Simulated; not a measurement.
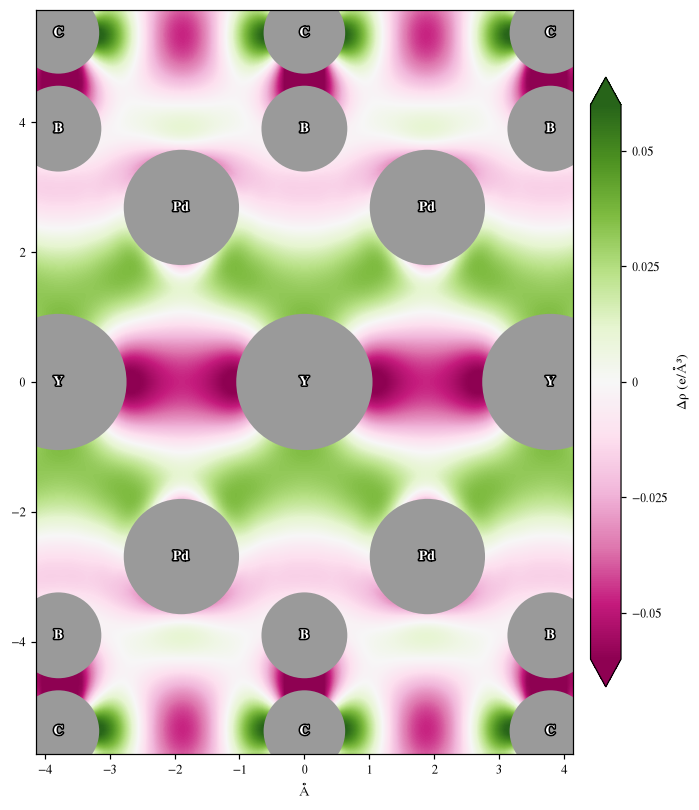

*YB2Pd2C. Density of the crystal less the densities of its Y sublattice and of the rest (B, Pd and C), each computed alone with the atoms in place (the rest with spin, the Y sublattice without): a map on the (100) plane of the conventional cell, with grey discs over the atomic cores. Cores are masked to 1.0 Å (Y), 0.7 Å (B), 0.9 Å (Pd) and 0.6 Å (C).*

Space group I4/mmm. The cell comes from a database of computed structures, not from a measurement.

These are results of an electronic-structure code, DFT PBE, scalar-relativistic, plane waves, PAW, not measurements.

In a PAW calculation such maps are meaningful between the atoms, not at the nuclei.

```
Y B Pd C
1.0
     3.79034    0.00000    0.00000
     0.00000    3.79034    0.00000
     0.00000    0.00000   10.75920
Y B Pd C
2 4 4 2
Cartesian
  1.8952 1.8952 0.0000
  0.0000 0.0000 5.3796
  0.0000 0.0000 1.4758
  1.8952 1.8952 6.8554
  1.8952 1.8952 3.9038
  0.0000 0.0000 9.2834
  0.0000 1.8952 2.6898
  1.8952 0.0000 8.0694
  1.8952 0.0000 2.6898
  0.0000 1.8952 8.0694
  0.0000 0.0000 0.0000
  1.8952 1.8952 5.3796
```

**How does charge move when the Y sublattice is put in?**

Over the whole cell, outside the masked cores, the largest gain lies at the edge of the masked core of C, and the largest loss lies in the shortest B–C contact, between the masked cores.
About 0.6 e is rearranged for each Y atom.
By Bader's partition Y carries +1.82 e, so it gives electrons to the rest.

**How much energy binds the Y sublattice to the rest, with both frozen?**

E(crystal) − E(Y sublattice) − E(rest) is −7.3 eV for each Y atom (negative: bound). The references are the frozen sublattices, not the elements, so this isn't a formation energy. A moment in a sublattice run without spin would make it less negative.

Run times: 59 s (whole crystal), 78 s (the rest) and 5.8 s (sublattice Y), on 2 threads of Arm Neoverse N1 (shared host).
